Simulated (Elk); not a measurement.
## CdSe (Cadmoselite): convergence and level of theory in optics

How far do the settings move the optical read-outs of CdSe (Cadmoselite)? The cell comes from an older database entry, whose edges can differ from later determinations, mostly by under a per cent.

Method: DFT, LDA, all-electron APW+lo, Dirac cores, scalar-relativistic bands, independent-particle optical response without local fields, in Elk 11.2.3 (patched build).

The database entry behind the starting cell differs from later determinations by our own check (inner coordinate of an old entry), so it need not match the best structure at ambient conditions.

## (1) Starting point

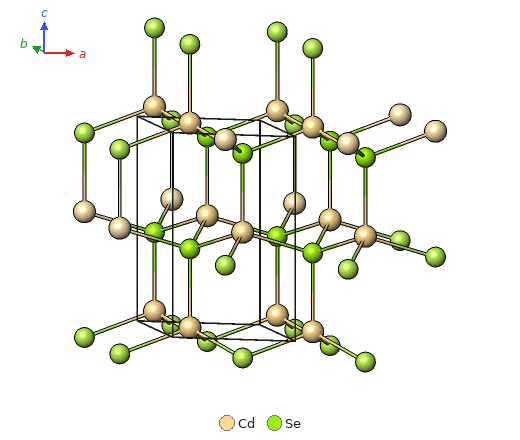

The cell as given, slightly off an axis (cadmium orange, selenium green). 2×2×1 cells are drawn. Some periodic images of atoms are drawn too.

As a file:

```cif
data_structure
_symmetry_space_group_name_H-M 'P6_3mc'
_symmetry_Int_Tables_number 186
_cell_length_a 4.3000
_cell_length_b 4.3000
_cell_length_c 7.0200
_cell_angle_alpha 90.000
_cell_angle_beta 90.000
_cell_angle_gamma 120.000
_cell_volume 112.41
loop_
_atom_site_label
_atom_site_type_symbol
_atom_site_symmetry_multiplicity
_atom_site_Wyckoff_symbol
_atom_site_fract_x
_atom_site_fract_y
_atom_site_fract_z
_atom_site_occupancy
Cd1 Cd 2 b 0.66667 0.33333 0.50000 1
Se1 Se 2 b 0.66667 0.33333 0.88500 1
```

## (2) Ground state

The self-consistent density comes first; it also tells whether there is a gap, which decides the occupations and the need for a Drude term.

This step: DFT, LDA, all-electron APW+lo, Dirac cores, scalar-relativistic bands, ground state (Elk 11.2.3 (patched build)).

Contents of elk.in:

```
tasks
  0
  120

xctype
  3

nempty
  9

lorbcnd
  .true.

rgkmax
  7.0

swidth
  0.0018375

maxscl
  100

epsengy
  1e-05

sppath
  './'

avec
  8.125822335920 0.000000000000 0.000000000000
  -4.062911167960 7.037168569546 0.000000000000
  0.000000000000 0.000000000000 13.265877394873

atoms
  2
  'Cd.in'
  2
  0.666666666667 0.333333333333 0.500000000000   0.000 0.000 0.000
  0.333333333333 0.666666666667 0.000000000000   0.000 0.000 0.000
  'Se.in'
  2
  0.666666666667 0.333333333333 0.885000000000   0.000 0.000 0.000
  0.333333333333 0.666666666667 0.385000000000   0.000 0.000 0.000

ngridk
  9 9 4
```

Started as:

```console
$ OMP_NUM_THREADS=4 elk
```

Numbers of over 12 decimals in the logs are rounded to 6 here.

Log:

```text
┌─────────────────────────┐
│ Elk code version 11.2.3 │
└─────────────────────────┘

All units are atomic (Hartree, Bohr, etc.)

┌─────────────────────────────────────────────────┐
│ Ground-state run starting from atomic densities │
└─────────────────────────────────────────────────┘

Lattice vectors :
   8.125822336       0.000000000       0.000000000
  -4.062911168       7.037168570       0.000000000
   0.000000000       0.000000000       13.26587739

Reciprocal lattice vectors :
  0.7732368550      0.4464285064      -0.000000000
[...]
muffin-tins (core leakage)
  species : 1 (Cd)
[...]
species : 2 (Se)
   atom 1                    :    32.35910754     (  0.8008477514E-04)
   atom 2                    :    32.35910754     (  0.8008477514E-04)
 total in muffin-tins        :    157.7911764
 total calculated charge     :    163.9986976
 total charge                :    164.0000000
 error                       :   0.1302432804E-02

┌──────────────────────────────┐
│ Self-consistent loop stopped │
└──────────────────────────────┘

Warning : core states of species 1 leak from the muffin-tin :   0.3390964804E-03

Wrote STATE.OUT
[key lines of the parts left out:]
total energy                :     -16036.238317503
```

Run time: 50 s. Hardware: 4 threads of Arm Neoverse V2, shared host; peak memory 0.19 GiB.

This step gave:

* total energy: -16036 Ha
* Fermi energy: 2.684 eV
* DOS at the Fermi level: 0.007763 states/eV/cell
* gap on the k-mesh: 0.4252 eV
* direct gap on the mesh: 0.4252 eV

There is a gap, 0.43 eV on this mesh (points off the mesh can give less), so no carriers' term is needed.

## (3) Independent particles

The spectrum is a sum over vertical transitions between filled and empty bands at the fixed density, so many empty bands are needed.

This step: DFT, LDA, all-electron APW+lo, Dirac cores, scalar-relativistic bands, independent-particle optical response without local fields (Elk 11.2.3 (patched build)).

Edit elk.in of step 2 so:

```diff
@@ -1,4 +1,7 @@
 tasks
-  0
-  120
+  121
+
+optcomp
+  1 1
+  3 3
 
@@ -17,9 +20,7 @@
 swidth
-  0.0018375
+  0.0055124
 
-maxscl
-  100
-
-epsengy
-  1e-05
+wplot
+  400 100 0
+  0.0 0.58799
```

Started as:

```console
$ OMP_NUM_THREADS=4 elk
```

Log:

```text
┌─────────────────────────────────┐
│ Elk code version 11.2.3 started │
└─────────────────────────────────┘

┌────────────────────┐
│ Current task : 121 │
└────────────────────┘
Info(checkmt): changed muffin-tin radius of species 1 (Cd) from   2.6000 to   2.5393
Info(checkmt): changed muffin-tin radius of species 2 (Se) from   2.4000 to   2.3440

Info(findsymcrys): atomic basis shift (lattice) :
  0.3333333333      0.6666666667      0.5000000000
See GEOMETRY.OUT for new atomic positions

Info(dielectric):
 dielectric tensor written to EPSILON_ij.OUT
 optical conductivity written to SIGMA_ij.OUT
 for components
  i = 1, j = 1
  i = 3, j = 3

┌──────────────────┐
│ Elk code stopped │
└──────────────────┘
```

Wall time 2.5 s (4 threads); peak memory 0.05 GiB; 9.8 s of CPU time.

Numbers from this step:

- electronic dielectric constant ε∞, mean over x, y and z (by symmetry where fewer were run): 15.72

The Im ε has structure finer than the step of the table below, so its rows give means over 1 eV, whole bins alone (the curve runs from 0 to 16.0 eV). Peaks (eV: height): E ∥ x 0.4: 12.0, 1.5: 3.13, 4.4: 9.18, 6.0: 9.64; E ∥ z 0.4: 12.5, 1.4: 5.49, 3.5: 9.90, 4.7: 11.1, 6.0: 11.1, 7.2: 6.98.

Sum at mesh points, not converged in k; values under the direct gap are tails of Lorentzian lines. Im ε against photon energy; means over each step:

```
photon energy (eV)  E ∥ x  E ∥ z
                 1   2.53   3.40
                 2   2.72   2.29
                 3   4.96   4.56
                 4   7.50   8.21
                 5   6.65   6.12
                 6   7.99   7.90
                 7   6.40   5.93
                 8   3.67   3.54
                 9   2.27   2.44
                10   1.54   1.50
                11   1.35   1.32
                12  0.849  0.840
                13  0.812  0.822
                14  0.821  0.910
                15  0.684  0.689
```

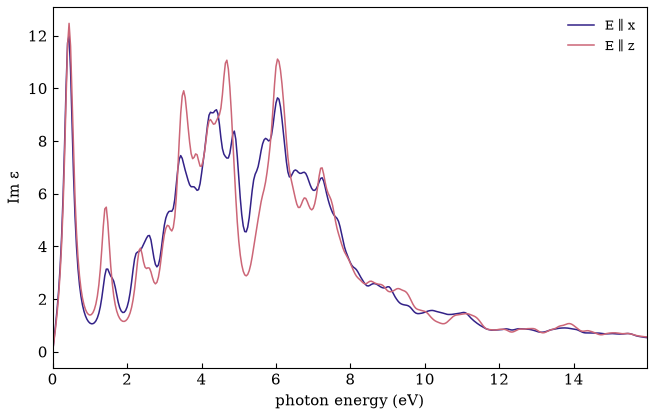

Im ε, plotted against photon energy.

## (4) RPA with local fields

The induced potential is part of this response.

This step: DFT, LDA, all-electron APW+lo, Dirac cores, scalar-relativistic bands, RPA, optical limit (Elk 11.2.3 (patched build)).

Edit elk.in of step 3 so:

```diff
@@ -1,3 +1,9 @@
 tasks
-  121
+  320
+
+fxctype
+  1
+
+gmaxrf
+  2.0
```

Started as:

```console
$ OMP_NUM_THREADS=4 elk
```

Log:

```text
┌─────────────────────────────────┐
│ Elk code version 11.2.3 started │
└─────────────────────────────────┘

┌────────────────────┐
│ Current task : 320 │
└────────────────────┘
Info(checkmt): changed muffin-tin radius of species 1 (Cd) from   2.6000 to   2.5393
Info(checkmt): changed muffin-tin radius of species 2 (Se) from   2.4000 to   2.3440

Info(findsymcrys): atomic basis shift (lattice) :
  0.3333333333      0.6666666667      0.5000000000
See GEOMETRY.OUT for new atomic positions
```

Elapsed: 8.8 min, on 4 threads; peak memory 0.17 GiB.

The run was cut off at its time limit.

## (5) Bootstrap kernel

The bootstrap kernel takes its long-range strength from the dielectric function itself, with no typed parameter.

This step: DFT, LDA, all-electron APW+lo, Dirac cores, scalar-relativistic bands, linear-response TDDFT with the bootstrap kernel, optical limit (Elk 11.2.3 (patched build)).

Edit elk.in of step 4 so:

```diff
@@ -4,3 +4,3 @@
 fxctype
-  1
+  210
```

Started as:

```console
$ OMP_NUM_THREADS=4 elk
```

Log:

```text
┌─────────────────────────────────┐
│ Elk code version 11.2.3 started │
└─────────────────────────────────┘

Info(elk): several copies of Elk may be running in this path
(this could be intentional, or result from a previous crash,
 or arise from an incorrect MPI compilation)

┌────────────────────┐
│ Current task : 320 │
└────────────────────┘
Info(checkmt): changed muffin-tin radius of species 1 (Cd) from   2.6000 to   2.5393
Info(checkmt): changed muffin-tin radius of species 2 (Se) from   2.4000 to   2.3440

Info(findsymcrys): atomic basis shift (lattice) :
  0.3333333333      0.6666666667      0.5000000000
See GEOMETRY.OUT for new atomic positions
```

Elapsed: 8.8 min, on 4 threads; peak memory 0.17 GiB.

The run was cut off at its time limit.

## (6) Ground state with PBE

The potential changes, so the ground state is converged anew from the last density.

This step: DFT, PBE, all-electron APW+lo, Dirac cores, scalar-relativistic bands, ground state (Elk 11.2.3 (patched build)).

Edit elk.in of step 5 so:

```diff
@@ -1,16 +1,7 @@
 tasks
-  320
-
-fxctype
-  210
-
-gmaxrf
-  2.0
-
-optcomp
-  1 1
-  3 3
+  1
+  120
 
 xctype
-  3
+  20
 
@@ -26,7 +17,9 @@
 swidth
-  0.0055124
+  0.0018375
 
-wplot
-  400 100 0
-  0.0 0.58799
+maxscl
+  100
+
+epsengy
+  1e-05
```

Started as:

```console
$ OMP_NUM_THREADS=4 elk
```

Log:

```text
tates/Hartree/unit cell)

Estimated indirect band gap :   0.1571279776E-01
 from k-point 1 to k-point 1
Estimated direct band gap   :   0.1571279776E-01
 at k-point 1

Charges :
 core                        :    96.00000000
 valence                     :    68.00000000
 interstitial                :    6.208498087
 muffin-tins (core leakage)
  species : 1 (Cd)
   atom 1                    :    46.53643339     (  0.3443429740E-03)
   atom 2                    :    46.53643339     (  0.3443429740E-03)
  species : 2 (Se)
[...]
muffin-tins (core leakage)
  species : 1 (Cd)
[...]
species : 2 (Se)
   atom 1                    :    32.37472778     (  0.8421366963E-04)
   atom 2                    :    32.37472778     (  0.8421366963E-04)
 total in muffin-tins        :    157.7993954
 total calculated charge     :    163.9986972
 total charge                :    164.0000000
 error                       :   0.1302770902E-02

┌──────────────────────────────┐
│ Self-consistent loop stopped │
└──────────────────────────────┘

Warning : core states of species 1 leak from the muffin-tin :   0.3371666600E-03

Wrote STATE.OUT
[key lines of the parts left out:]
total energy                :     -16052.584953285
```

Run time: 58 s. Hardware: 4 threads; peak memory 0.21 GiB; 3.7 min of CPU time.

Read-outs, printed or worked out from the files:

```
total energy           : -16053 Ha
Fermi energy           : 3.110 eV
DOS at the Fermi level : 5.87e-4 states/eV/cell
gap on the k-mesh      : 0.6877 eV
direct gap on the mesh : 0.6877 eV
```

With PBE the gap on the mesh is 0.69 eV, against 0.43 eV in the first ground state.

## (7) Functional PBE

The cell stays as it is, so only the potential changes with the functional.

This step: DFT, PBE, all-electron APW+lo, Dirac cores, scalar-relativistic bands, independent-particle optical response without local fields (Elk 11.2.3 (patched build)).

Edit elk.in of step 6 so:

```diff
@@ -1,4 +1,7 @@
 tasks
-  1
-  120
+  121
+
+optcomp
+  1 1
+  3 3
 
@@ -17,9 +20,7 @@
 swidth
-  0.0018375
+  0.0055124
 
-maxscl
-  100
-
-epsengy
-  1e-05
+wplot
+  400 100 0
+  0.0 0.58799
```

Started as:

```console
$ OMP_NUM_THREADS=4 elk
```

Log:

```text
┌─────────────────────────────────┐
│ Elk code version 11.2.3 started │
└─────────────────────────────────┘

Info(readinput): the functional depends on the density's gradient
 muffin-tin radial points multiplied by    2.00000
 (not where nrmtscf is given)

┌────────────────────┐
│ Current task : 121 │
└────────────────────┘
Info(checkmt): changed muffin-tin radius of species 1 (Cd) from   2.6000 to   2.5393
Info(checkmt): changed muffin-tin radius of species 2 (Se) from   2.4000 to   2.3440

Info(findsymcrys): atomic basis shift (lattice) :
  0.3333333333      0.6666666667      0.5000000000
See GEOMETRY.OUT for new atomic positions

Info(dielectric):
 dielectric tensor written to EPSILON_ij.OUT
 optical conductivity written to SIGMA_ij.OUT
 for components
  i = 1, j = 1
  i = 3, j = 3

┌──────────────────┐
│ Elk code stopped │
└──────────────────┘
```

The job ended after 2.5 s (4 threads; peak memory 0.05 GiB; 10 s of CPU time).

This step gave:

```
electronic dielectric constant ε∞, mean over x, y and z (by symmetry where fewer were run) : 9.350
```

The Im ε, E ∥ x has structure finer than the step of the table below, so its rows give means over 0.5 eV, whole bins alone (the curve runs from 0 to 16.0 eV). Peaks (eV: height): base run 0.44: 12.0, 1.48: 3.13, 4.40: 9.18, 6.04: 9.64; functional PBE 0.68: 5.08, 1.64: 2.67, 4.52: 8.97, 6.20: 9.40.

The runs together, line E ∥ x. Table of Im ε, E ∥ x by photon energy; means over each step:

```
photon energy (eV)  base run  functional PBE
               0.5      7.19            2.45
               1.0      1.32            1.61
               1.5      2.57            1.74
               2.0      2.17            1.74
               2.5      4.02            3.31
               3.0      4.48            3.74
               3.5      6.70            5.92
               4.0      7.19            6.19
               4.5      8.30            8.36
               5.0      6.46            7.04
               5.5      6.88            5.85
               6.0      8.70            8.37
               6.5      6.84            7.32
               7.0      6.42            6.48
               7.5      5.48            5.85
               8.0      3.51            3.90
               8.5      2.59            2.72
               9.0      2.35            2.47
               9.5      1.73            1.89
              10.0      1.50            1.50
              10.5      1.46            1.45
              11.0      1.43            1.45
              11.5      1.00            1.16
              12.0     0.833           0.841
              12.5     0.851           0.826
              13.0     0.784           0.837
              13.5     0.851           0.825
              14.0     0.843           0.880
              14.5     0.707           0.717
              15.0     0.677           0.686
              15.5     0.653           0.673
```

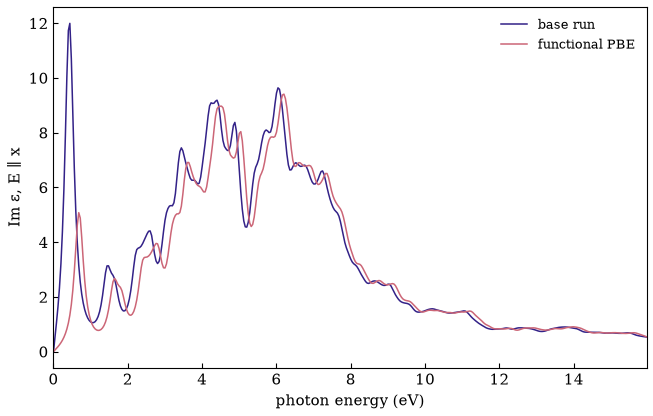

Im ε, E ∥ x, plotted against photon energy.

ε∞ goes from 15.7 to 9.35, at about the same cost with the bands' step included (this step alone took 2.5 s, against 2.5 s).

## (8) Ground state with TB-mBJ

This step: DFT, mBJ, all-electron APW+lo, Dirac cores, scalar-relativistic bands, ground state (Elk 11.2.3 (patched build)).

Edit elk.in of step 7 so:

```diff
@@ -1,10 +1,10 @@
 tasks
-  121
-
-optcomp
-  1 1
-  3 3
+  1
+  120
 
 xctype
-  20
+  100 208 12
+
+metagga
+  .true.
 
@@ -20,7 +20,9 @@
 swidth
-  0.0055124
+  0.0018375
 
-wplot
-  400 100 0
-  0.0 0.58799
+maxscl
+  100
+
+epsengy
+  1e-05
```

Started as:

```console
$ OMP_NUM_THREADS=4 elk
```

Log:

```text
:   0.2572520530E-01
 at k-point 1

Charges :
 core                        :    96.00000000
 valence                     :    68.00000000
 interstitial                :    6.197567594
 muffin-tins (core leakage)
  species : 1 (Cd)
   atom 1                    :    46.52459068     (  0.3371966843E-03)
   atom 2                    :    46.52459068     (  0.3371966843E-03)
  species : 2 (Se)
   atom 1                    :    32.37662552     (  0.8450389964E-04)
[...]
total in muffin-tins        :    157.8024324
[...]
species : 1 (Cd)
[...]
species : 2 (Se)
   atom 1                    :    32.52051726     (  0.7755315920E-04)
   atom 2                    :    32.52051726     (  0.7755315920E-04)
 total in muffin-tins        :    157.9539957
 total calculated charge     :    163.9987038
 total charge                :    164.0000000
 error                       :   0.1296189637E-02

Tran-Blaha '09 constant c :    1.278003508

┌──────────────────────────────┐
│ Self-consistent loop stopped │
└──────────────────────────────┘

Warning : core states of species 1 leak from the muffin-tin :   0.3141317926E-03

Wrote STATE.OUT
[key lines of the parts left out:]
total energy                :     -15566.108923561
```

Elapsed: 3.3 min, on 4 threads; peak memory 0.57 GiB.

Numbers from this step:

```
Fermi energy           : 4.183 eV
DOS at the Fermi level : 2.03e-9 states/eV/cell
gap on the k-mesh      : 2.184 eV
direct gap on the mesh : 2.184 eV
```

With TB-mBJ the gap on the mesh is 2.18 eV, against 0.43 eV in the first ground state.

## (9) Functional TB-mBJ

TB-mBJ opens gaps towards measured values at semilocal cost, and tends to narrow the bands.

This step: DFT, mBJ, all-electron APW+lo, Dirac cores, scalar-relativistic bands, independent-particle optical response without local fields (Elk 11.2.3 (patched build)).

Edit elk.in of step 8 so:

```diff
@@ -1,4 +1,7 @@
 tasks
-  1
-  120
+  121
+
+optcomp
+  1 1
+  3 3
 
@@ -20,9 +23,7 @@
 swidth
-  0.0018375
+  0.0055124
 
-maxscl
-  100
-
-epsengy
-  1e-05
+wplot
+  400 100 0
+  0.0 0.58799
```

Started as:

```console
$ OMP_NUM_THREADS=4 elk
```

Log:

```text
┌─────────────────────────────────┐
│ Elk code version 11.2.3 started │
└─────────────────────────────────┘

Info(readinput): parameters set by metagga option
 lmaxi : 2
 gmaxvr :    16.00000000
 nrmtscf :    3.000000000
 msmgmt : 4
 epspot :    1000000.000
 epsengy :   0.1000000000E-05
 rminall :   0.1000000000E-04

┌────────────────────┐
│ Current task : 121 │
└────────────────────┘
Info(checkmt): changed muffin-tin radius of species 1 (Cd) from   2.6000 to   2.5393
Info(checkmt): changed muffin-tin radius of species 2 (Se) from   2.4000 to   2.3440

Info(findsymcrys): atomic basis shift (lattice) :
  0.3333333333      0.6666666667      0.5000000000
See GEOMETRY.OUT for new atomic positions

Info(dielectric):
 dielectric tensor written to EPSILON_ij.OUT
 optical conductivity written to SIGMA_ij.OUT
 for components
  i = 1, j = 1
  i = 3, j = 3

┌──────────────────┐
│ Elk code stopped │
└──────────────────┘
```

It took 2.7 s on 4 threads; peak memory 0.09 GiB; 11 s of CPU time.

Numbers from this step:

- electronic dielectric constant ε∞, mean over x, y and z (by symmetry where fewer were run): 5.081

TB-mBJ gaps from this build of Elk lie 0.1 to 0.25 eV off published all-electron values in test cases. The sum runs over mesh points 0.22 Å⁻¹ apart with no interpolation, so peaks are partly noise of the mesh and static values carry its error.

(Part 1 of 2 ends here.)

[Machine, clock and banner lines and Python warnings are left out of the logs.]

[Logs are printed without paths, hosts, clocks, repeated set-up lines and the standing remarks that a program may print on its own settings, such as how far it seeks lower states.]

[Hosts, paths, dates, database ids (printed as entryN), source tags and the programs' standing remarks are cut or masked in the printed files.]
